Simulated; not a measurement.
# Infrared and Raman spectrum of TiO₂ from first principles

Rutile (TiO₂, space group P4₂/mnm, No. 136); a = 4.549 Å and c = 2.917 Å. Zone-centre modes computed with LDA by linear response (a plane-wave cutoff of 420 eV and 8 × 8 × 12 k-points), at the computed lattice constants. Each line is drawn with a width of 8 cm⁻¹, chosen for the plot; the lines are those of transverse modes, and the longitudinal ones of polar modes lie higher.

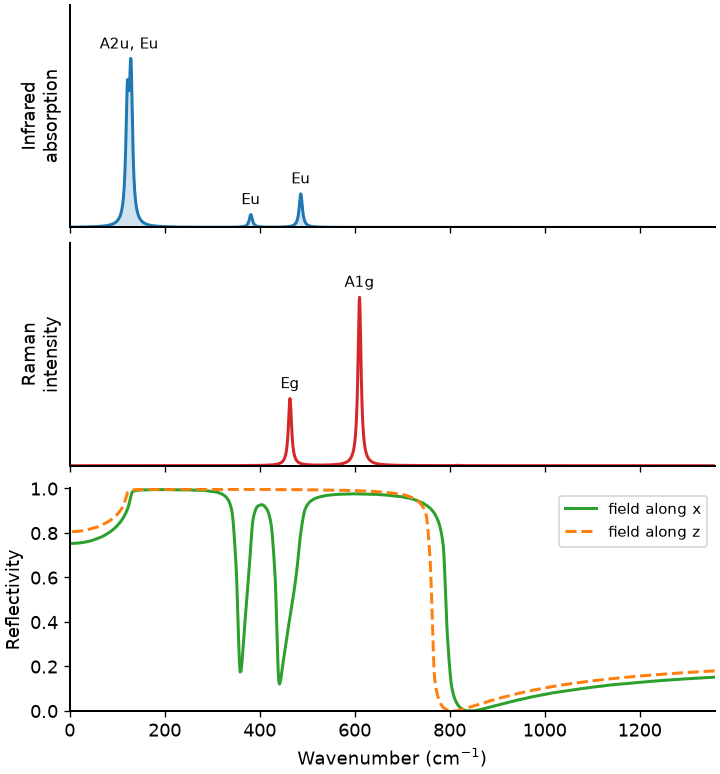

## Questions

1. At which wavenumber is the strongest infrared line?
2. How many lines does the infrared spectrum show, counting those above 3 % of the strongest?
3. Is there a mode that shows in both spectra, and what does that say about the crystal?

## Answers

1. 128.9 cm⁻¹.
2. Four, although there are 15 optical modes at the zone centre.
3. No. That fits a crystal with a centre of inversion.

| frequency (cm⁻¹) | modes | symmetry | infrared (strongest = 100) | Raman (strongest = 100) |
| --- | --- | --- | --- | --- |
| 96.1 | 1 | B1u | 0 | 0 |
| 121.4 | 1 | A2u | 80 | 0 |
| 128.9 | 2 | Eu | 100 | 0 |
| 136.9 | 1 | B1g | 0 | 0 |
| 381.3 | 2 | Eu | 8.9 | 0 |
| 390.2 | 1 | B1u | 0 | 0 |
| 419.3 | 1 | A2g | 0 | 0 |
| 463.7 | 2 | Eg | 0 | 40 |
| 486.5 | 2 | Eu | 24 | 0 |
| 610.1 | 1 | A1g | 0 | 100 |
| 817.9 | 1 | B2g | 0 | 0.2 |

With the field along x more than 80 % of the light is reflected from about 80 to 345 cm⁻¹, from about 385 to 425 cm⁻¹ and from about 485 to 780 cm⁻¹: reststrahlen bands. The reflectivity treats each mode as an oscillator whose damping is assumed to be 2 % of its frequency.

The lowest polar modes of TiO₂ at the zone centre depend strongly on volume, functional and k-points, so their values here are no measure of the real ones.

Cost of the run (DFPT phonons and Raman tensors, LDA, TiO2, 6 atoms, k-mesh 8×8×12, cutoff 420 eV): 8.2 min of wall time on 8 threads of Arm Neoverse N1, shared host.
